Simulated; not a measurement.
## LiCu2O2: parallel and opposed starts

Wanted: the moments of LiCu2O2 and the energy of each order that was tried.

Calculated with an electronic-structure code; PBEsol with U = 6 eV on Cu d; plane-wave spin-polarised DFT, collinear, default PAW files, self-consistent single point.

### Step 1. Starting point

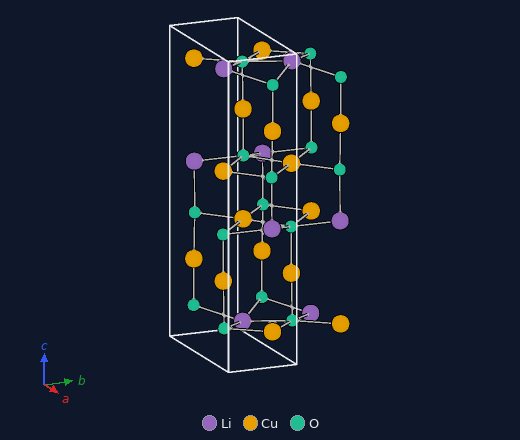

The starting structure, seen slightly off an axis (lithium purple, copper orange, oxygen teal). 1×2×1 cells are drawn.

### Step 2. Order 1, typed as ferro ++++++++

The first start has every moment pointing the same way.

input.yaml

```yaml
crystal:
  lattice:
    - [5.66531787, 0.0, 0.0]
    - [0.0, 2.84846908, 0.0]
    - [0.0, 0.0, 12.35734477]
  atoms:
    - { symbol: Li, position: [0.87084595, 0.75, 0.42806636] }
    - { symbol: Li, position: [0.12915405, 0.25, 0.57193364] }
    - { symbol: Li, position: [0.37084595, 0.75, 0.07193364] }
    - { symbol: Li, position: [0.62915405, 0.25, 0.92806636] }
    - { symbol: Cu, position: [0.62130295, 0.25, 0.59739208], spin: 1.0 }
    - { symbol: Cu, position: [0.12130295, 0.25, 0.90260792], spin: 1.0 }
    - { symbol: Cu, position: [0.87869705, 0.75, 0.09739208], spin: 1.0 }
    - { symbol: Cu, position: [0.62125199, 0.25, 0.24327919], spin: 1.0 }
    - { symbol: Cu, position: [0.37874801, 0.75, 0.75672081], spin: 1.0 }
    - { symbol: Cu, position: [0.12125199, 0.25, 0.25672081], spin: 1.0 }
    - { symbol: Cu, position: [0.87874801, 0.75, 0.74327919], spin: 1.0 }
    - { symbol: Cu, position: [0.37869705, 0.75, 0.40260792], spin: 1.0 }
    - { symbol: O, position: [0.38283404, 0.75, 0.60700474] }
    - { symbol: O, position: [0.11716596, 0.25, 0.10700474] }
    - { symbol: O, position: [0.88283404, 0.75, 0.89299526] }
    - { symbol: O, position: [0.63619375, 0.25, 0.0924948] }
    - { symbol: O, position: [0.36380625, 0.75, 0.9075052] }
    - { symbol: O, position: [0.13619375, 0.25, 0.4075052] }
    - { symbol: O, position: [0.61716596, 0.25, 0.39299526] }
    - { symbol: O, position: [0.86380625, 0.75, 0.5924948] }
magnetization:
  spin_polarized: true
kpoints:
  mp_grid: { grid: [6, 12, 4] }
hamiltonian:
  xc: pbesol
  hubbard: { sites: [{ species: Cu, l: d, u_eff: 6.0 }] }
scf:
  occupations: { method: fermi_dirac, width: 0.05 }
checkpoint:
  write: ground.run
  compress: false
  write_wavefunctions: false
  write_every: 100000
```

On the command line:

```bash
dft run input.yaml --threads 32 --pin off --max-ram 92160MiB --backend cuda --events-out ev --progress --plain --runs-dir out --max-vram 78GiB
```

Numbers of over 12 decimals in the logs are rounded to 6 here.

Log:

```text
Li: projections on atomic orbitals take those of the free atom 1s2 2s1, of charge +0.00 (hamiltonian.pseudopotentials.projection_atoms); the dataset's partial waves leave at most 8.9e-11 of an orbital's norm unspanned inside its sphere
Cu: projections on atomic orbitals take those of the free atom [Ne] 3s2 3p6 3d10 4s1, of charge +0.00 (hamiltonian.pseudopotentials.projection_atoms); the dataset's partial waves leave at most 2.0e-6 of an orbital's norm unspanned inside its sphere
O: projections on atomic orbitals take those of the free atom [He] 2s2 2p4, of charge +0.00 (hamiltonian.pseudopotentials.projection_atoms); the dataset's partial waves leave at most 1.9e-8 of an orbital's norm unspanned inside its sphere
Engine: dft, aarch64-unknown-linux-gnu
Pseudopotentials: kind: paw
Pseudopotential: Li, paw, valence charge 3, recommended cutoff 420 eV (normal), Li.paw
Pseudopotential: Cu, paw, valence charge 19, recommended cutoff 420 eV (normal), Cu.paw
Pseudopotential: O, paw, valence charge 6, recommended cutoff 420 eV (normal), O.paw
Functional definition: PBEsol
  exchange = pbesol_x
  correlation = pbesol_c
concurrent solve slots: 28 of 32 are kept, ahead of what memory takes: no pass of the eigensolver takes more rounds on 28
device memory: the entry about to start is reckoned to put 19.1 GiB on a device that reports 145.4 GiB free (of which the cap on the GPU budget leaves the run 78.0 GiB)
GPU FFT provider: cuFFT
GPU libraries: cuBLAS 13.8.1, cuFFT 12.4.0, cuSOLVER 12.3.2
GPU matrix products: emulated (plane waves: as basis.precision tells), large ones in fixed point in workspaces of 1.00 GiB
Crystal: 20 atoms, lattice volume = 199.416 Å³
Basis set: ecut = 420 eV, 3927 PW (Γ)
Bands: 132, of which v1, the nominal top of the filled ones, is band 106 counted from 1 (105 counted from 0)
Symmetry: 8 space group operations
Space group: Pnma (ITA 62), of the structure as read, at distance tolerance 5.8e-5 Å
Magnetic group: BNS 62.441 (UNI 539), of the structure as read, at distance tolerance 5.8e-5 Å
k-points: 84 of 288
Non-local potential: Li, projectors of the file, l = 0: 3, l = 1: 2, l = 2: 1
Non-local potential: Cu, projectors of the file, l = 0: 3, l = 1: 2, l = 2: 3, l = 3: 1
Non-local potential: O, projectors of the file, l = 0: 2, l = 1: 2, l = 2: 1
PAW form: soft (Blöchl's): semilocal exchange-correlation on the pseudo side does not see the compensation charge
PAW frozen core: Cu, regenerated for the run's functional, and the local potential with it (the file was generated under x = pbe(κ = 0.804, μ = 0.219515), c = pbe(β = 0.066725))
PAW frozen core: O, regenerated for the run's functional, and the local potential with it (the file was generated under x = pbe(κ = 0.804, μ = 0.219515), c = pbe(β = 0.066725))
PAW one-centre angular grid: Li, 110 points (default); XC on 64 Gauss nodes
PAW one-centre angular grid: Cu, 590 points (default); XC on 64 Gauss nodes
PAW one-centre angular grid: O, 110 points (default); XC on 64 Gauss nodes
Initial density: superposition of atomic densities (chi_scale 0.1, normalization cell, long waves kept (reshape's long-wave potential 0.72 eV rms))
Starting moments: Σ|m| = 8 μB on 8 of 20 sites
Initial wavefunctions: pseudopotential atomic-orbital guess
GPU buffer pool allocated for 72000 grid points (all kernels)
GPU transforms: local potential and band sums: pruned to the plane-wave sphere, on 40×20×90
Functional: x = pbesol(κ = 0.804, μ = 0.123457), c = pbesol(β = 0.046)
SCF iter   1: F=—  HF=-58000.560831 eV  |F-HF|=—  |Δ(HF+E_count)|=         —  Δρ=1.28e-1 (↑5.98e-2 ↓1.28e-1)  dr2=2.26e1  dr2_m=1.29e1  M=1.585 μB ∫|m|=1.963 μB  β_m=0.30  ethr=3.10e-3  ⟨swp⟩=5.8  Hψ=74102  notcnv=0  defer=206
preconditioner: auto → Kerker (q_TF=auto, 2.756 Å⁻¹)  [metal: Δε(μ)=0.003 eV  Ē_g=13.431 eV  σ=0.050 eV  W_gap=0.01  n_scr=76 (ndim 8)  ℏωp=31.1 eV  f_vac=0.000  D(μ)=7.99/eV (n_scr^D=76)]
spin=Collinear: Kerker preconditioning applied to the charge; magnetization (m = ρ↑ − ρ↓) channel mixes plain (no charge-response kernel on spin).
SCF iter   2: F=—  HF=-57998.477584 eV  |F-HF|=—  |Δ(HF+E_count)|=    2.08e0  Δρ=6.03e-2 (↑5.14e-2 ↓6.03e-2)  dr2=5.31e0  dr2_m=5.00e0  M=2.744 μB ∫|m|=3.145 μB  β_m=0.30  ethr=3.10e-3  ⟨swp⟩=2.1  Hψ=36750  notcnv=0  defer=3096
SCF iter   3: F=—  HF=-57999.192869 eV  |F-HF|=—  |Δ(HF+E_count)|=   7.15e-1  Δρ=3.89e-2 (↑3.68e-2 ↓3.89e-2)  dr2=2.82e0  dr2_m=2.32e0  M=3.465 μB ∫|m|=3.846 μB  β_m=0.30  ethr=2.50e-3  ⟨swp⟩=2.0  Hψ=24772  notcnv=0  defer=3122
SCF iter   4: F=—  HF=-57999.858495 eV  |F-HF|=—  |Δ(HF+E_count)|=   6.66e-1  Δρ=2.93e-2 (↑2.93e-2 ↓2.26e-2)  dr2=9.58e-1  dr2_m=1.17e0  M=3.845 μB ∫|m|=4.228 μB  β_m=0.30  ethr=1.33e-3  ⟨swp⟩=2.1  Hψ=31316  notcnv=0  defer=3134
SCF iter   5: F=—  HF=-57999.977171 eV  |F-HF|=—  |Δ(HF+E_count)|=   1.19e-1  Δρ=2.34e-2 (↑2.34e-2 ↓1.44e-2)  dr2=3.10e-1  dr2_m=6.15e-1  M=3.962 μB ∫|m|=4.355 μB  β_m=0.30  ethr=4.52e-4  ⟨swp⟩=2.1  Hψ=34996  notcnv=0  defer=3183
SCF iter   6: F=—  HF=-58000.182850 eV  |F-HF|=—  |Δ(HF+E_count)|=   2.06e-1  Δρ=1.49e-2 (↑1.41e-2 ↓1.49e-2)  dr2=1.01e-1  dr2_m=3.46e-1  M=3.980 μB ∫|m|=4.367 μB  β_m=0.30  ethr=1.46e-4  ⟨swp⟩=2.0  Hψ=31785  notcnv=0  defer=3190
SCF iter   7: F=—  HF=-58000.387386 eV  |F-HF|=—  |Δ(HF+E_count)|=   2.05e-1  Δρ=1.34e-2 (↑8.26e-3 ↓1.34e-2)  dr2=7.29e-2  dr2_m=2.00e-1  M=3.993 μB ∫|m|=4.382 μB  β_m=0.30  ethr=4.74e-5  ⟨swp⟩=2.0  Hψ=41996  notcnv=0  defer=3202
SCF iter   8: F=—  HF=-58000.452042 eV  |F-HF|=—  |Δ(HF+E_count)|=   6.47e-2  Δρ=9.64e-3 (↑6.69e-3 ↓9.64e-3)  dr2=2.34e-2  dr2_m=1.16e-1  M=3.998 μB ∫|m|=4.393 μB  β_m=0.30  ethr=3.44e-5  ⟨swp⟩=2.4  Hψ=29057  notcnv=0  defer=3202
SCF iter   9: F=—  HF=-58000.521923 eV  |F-HF|=—  |Δ(HF+E_count)|=   6.99e-2  Δρ=7.09e-3 (↑7.09e-3 ↓6.88e-3)  dr2=8.42e-2  dr2_m=6.03e-2  M=3.998 μB ∫|m|=4.390 μB  β_m=0.30  ethr=1.10e-5  ⟨swp⟩=2.0  Hψ=38500  notcnv=0  defer=3202
Mixer restart at iter 9: flushing history
spin-set hold released at iteration 9 (site moments contracting): the magnetisation degrees of freedom join the quasi-Newton model from the next iteration; the mixer history was flushed
[...]
SCF iter  14: F=—  HF=-58000.615880 eV  |F-HF|=—  |Δ(HF+E_count)|=   4.51e-3  Δρ=4.16e-4 (↑3.37e-4 ↓4.16e-4)  dr2=1.99e-3  dr2_m=1.56e-5  M=4.000 μB ∫|m|=4.374 μB  β_m=0.61  ethr=2.95e-6  ⟨swp⟩=2.0  Hψ=40600  notcnv=0  defer=3206
SCF iter  15: F=—  HF=-58000.616742 eV  |F-HF|=—  |Δ(HF+E_count)|=   8.63e-4  Δρ=3.08e-4 (↑2.10e-4 ↓3.08e-4)  dr2=5.97e-4  dr2_m=2.58e-5  M=4.000 μB ∫|m|=4.372 μB  β_m=0.81  ethr=9.41e-7  ⟨swp⟩=2.0  Hψ=28974  notcnv=0  defer=3206
SCF iter  16: F=—  HF=-58000.616137 eV  |F-HF|=—  |Δ(HF+E_count)|=   6.06e-4  Δρ=6.55e-5 (↑6.55e-5 ↓6.54e-5)  dr2=8.28e-5  dr2_m=4.19e-7  M=4.000 μB ∫|m|=4.372 μB  β_m=0.88  ethr=2.82e-7  ⟨swp⟩=2.0  Hψ=29863  notcnv=0  defer=3206
SCF iter  17: F=—  HF=-58000.615947 eV  |F-HF|=—  |Δ(HF+E_count)|=   1.89e-4  Δρ=8.99e-5 (↑4.28e-5 ↓8.99e-5)  dr2=4.06e-5  dr2_m=1.49e-6  M=4.000 μB ∫|m|=4.372 μB  β_m=0.94  ethr=3.90e-8  ⟨swp⟩=2.0  Hψ=28987  notcnv=0  defer=3206
SCF iter  18: F=—  HF=-58000.615944 eV  |F-HF|=—  |Δ(HF+E_count)|=   3.12e-6  Δρ=4.89e-5 (↑3.68e-5 ↓4.89e-5)  dr2=1.14e-5  dr2_m=1.35e-7  M=4.000 μB ∫|m|=4.372 μB  β_m=0.78  ethr=1.91e-8  ⟨swp⟩=2.1  Hψ=29336  notcnv=0  defer=3206
SCF iter  19: F=—  HF=-58000.615942 eV  |F-HF|=—  |Δ(HF+E_count)|=   2.23e-6  Δρ=1.92e-5 (↑9.04e-6 ↓1.92e-5)  dr2=1.31e-6  dr2_m=1.45e-7  M=4.000 μB ∫|m|=4.372 μB  β_m=0.85  ethr=5.36e-9  ⟨swp⟩=2.0  Hψ=30750  notcnv=0  defer=3202
SCF iter  20: F=—  HF=-58000.615942 eV  |F-HF|=—  |Δ(HF+E_count)|=   2.04e-8  Δρ=4.51e-6 (↑3.35e-6 ↓4.51e-6)  dr2=1.91e-7  dr2_m=5.63e-9  M=4.000 μB ∫|m|=4.372 μB  β_m=0.92  ethr=6.16e-10  ⟨swp⟩=2.0  Hψ=29231  notcnv=0  defer=3202
iter 21 met the thresholds in force, and the SCF goes on: an eigenvalue changes by 0.73 meV, over its tolerance of 0.50 meV (output.eigenvalues, Limitations)
SCF iter  21: F=-58000.615942 eV  HF=-58000.615942 eV  |F-HF|=8.10e-8  |Δ(HF+E_count)|=   1.84e-8  Δρ=3.07e-6 (↑2.42e-6 ↓3.07e-6)  dr2=7.04e-8  dr2_m=3.67e-10  M=4.000 μB ∫|m|=4.372 μB  β_m=0.86  ethr=4.72e-11  ⟨swp⟩=2.1  Hψ=40684  notcnv=0
SCF iter  22: F=-58000.615942 eV  HF=-58000.615942 eV  |F-HF|=1.96e-8  |Δ(HF+E_count)|=   2.38e-8  Δρ=2.12e-6 (↑8.33e-7 ↓2.12e-6)  dr2=2.05e-8  dr2_m=1.20e-9  M=4.000 μB ∫|m|=4.372 μB  ethr=3.32e-11  ⟨swp⟩=1.0  Hψ=52202  notcnv=0
SCF 1 converged in 22 iterations: F = -58000.615942 eV  dr2 = 2.05e-8
  greatest PAW one-centre occupation: 1.000 electrons in one spin orbital (limit 2), on the Cu atom at site 10 (counted from 0), in its partial waves of l = 0
SCF converged after 22 iterations
an eigenvalue changed by more than its tolerance at an iteration that met the thresholds in force, so the SCF went on 1 time: the last check found none over its tolerance
Magnetization: 4.0000 μB (108.0000 up, 104.0000 down)
Absolute magnetization: 4.3229 μB (∫|ρ↑−ρ↓|, with the PAW one-centre terms)
Spin contamination: 0.0067 ħ² per cell (⟨S²⟩ above its minimum at these occupations)
Per-site moments (μB) at R_I (Å): [(0.00688895, 0.838320), (0.00688895, 0.838320), (0.00688895, 0.838320), (0.00688895, 0.838320), (0.579130, 0.811248), (0.579130, 0.811248), (0.579130, 0.811248), (0.020683, 0.763223), (0.020683, 0.763223), (0.020683, 0.763223), (0.020683, 0.763223), (0.579130, 0.811248), (0.184732, 0.763223), (0.184732, 0.763223), (0.184732, 0.763223), (0.180845, 0.769402), (0.180845, 0.769402), (0.180845, 0.769402), (0.184732, 0.763223), (0.180845, 0.769402)]
Free energy (F): -58000.615942 eV
Harris-Foulkes:  -58000.615942 eV  (|F-HF|=1.96e-8)
Internal energy: -58000.615920 eV  (E = F + TS)
E sigma→0 (E₀):  -58000.615931 eV
Entropy (-TS):   -0.000022 eV (-0.001 meV/atom)
Fermi energy:    10.073323 eV
--- Per-component energies (eV) ---
  E_band       = -4150.511672
  E_kinetic    = 3877.530305
  E_local      = -44224.877443  (includes V_loc(G=0)·N_el)
  E_nonlocal   = 3432.412186
  E_hartree    = 19333.360630
  E_xc         = -1329.205120
  E_vxc        = -1715.406808  (∫ρ·V_xc dr)
  E_hubbard    = 6.323244  (on-site DFT+U / exact-exchange correction)
  E_vhub       = -217.303161  (the Hubbard potential's part of the band-sum identity)
  E_paw        = -14332.051744  (= ΣΔE_a)
  E_vpaw       = -3969.618800  (= ΣTr[D̂ρ^β])
  E_aug_tail   = 0.021850  (compensation charges beyond the density's cutoff)
  E_ewald      = -24766.061748
  E_core_change = 1.931921  (= ΣΔE_core)
  E_smearing   = -0.000022  (= −TS)
  E_closure    = -0.000000  (closes the sum)
  Σ components = -58000.615942   (vs F -58000.615942, Δ=0.00e0)
Occupation matrices written to <dir>
```

The job ended after 15 s (1 × NVIDIA GB200 with 32 threads of Arm Neoverse V2, shared host; peak memory 1.6 GiB; 2.9 min of CPU time).

Reading the cycles: dr2 is the Hartree energy of the density residual (eV), the measure of convergence; HF is the Harris–Foulkes estimate of the energy, which meets the free energy F at convergence.

Site moment by atom:

| atom | site moment (μB) |
| --- | --- |
| Li1 | 0.007 |
| Li2 | 0.007 |
| Li3 | 0.007 |
| Li4 | 0.007 |
| Cu5 | 0.579 |
| Cu6 | 0.579 |
| Cu7 | 0.579 |
| Cu8 | 0.021 |
| Cu9 | 0.021 |
| Cu10 | 0.021 |
| Cu11 | 0.021 |
| Cu12 | 0.579 |
| O13 | 0.185 |
| O14 | 0.185 |
| O15 | 0.185 |
| O16 | 0.181 |
| O17 | 0.181 |
| O18 | 0.181 |
| O19 | 0.185 |
| O20 | 0.181 |

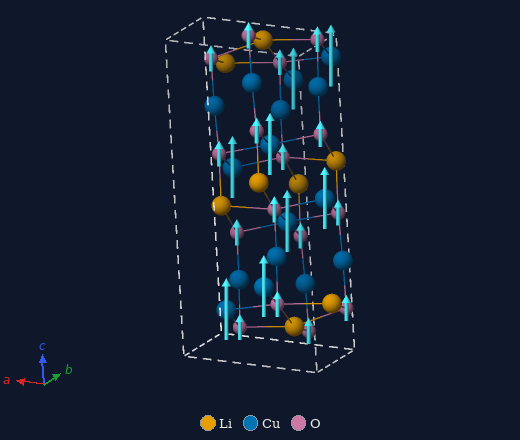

Site moment as arrows, the longest 0.579 μB. Up and down stand for the sign. Arrows give size and sign along the axis of quantisation, drawn up and down the page. Each arrow also spans its atom, so small moments look longer than they are. 1×2×1 cells are drawn.

The run ends ferromagnetic, with moments up to 0.579 μB; some typed moments fell under 0.15 μB.

(Continued in part 2 of 5.)

[Logs and program files are shortened in this print: banners, set-up blocks, solver, clock and traceback lines can be left out without a mark of their own.]

[Logs are printed without paths, hosts, clocks, repeated set-up lines and the standing remarks that a program may print on its own settings, such as how far it seeks lower states.]

[Hosts, paths, dates, database ids (printed as entryN), source tags and the programs' standing remarks are cut or masked in the printed files.]

[Where a cell is said to come from a database of computed structures, the database is the Materials Project.]
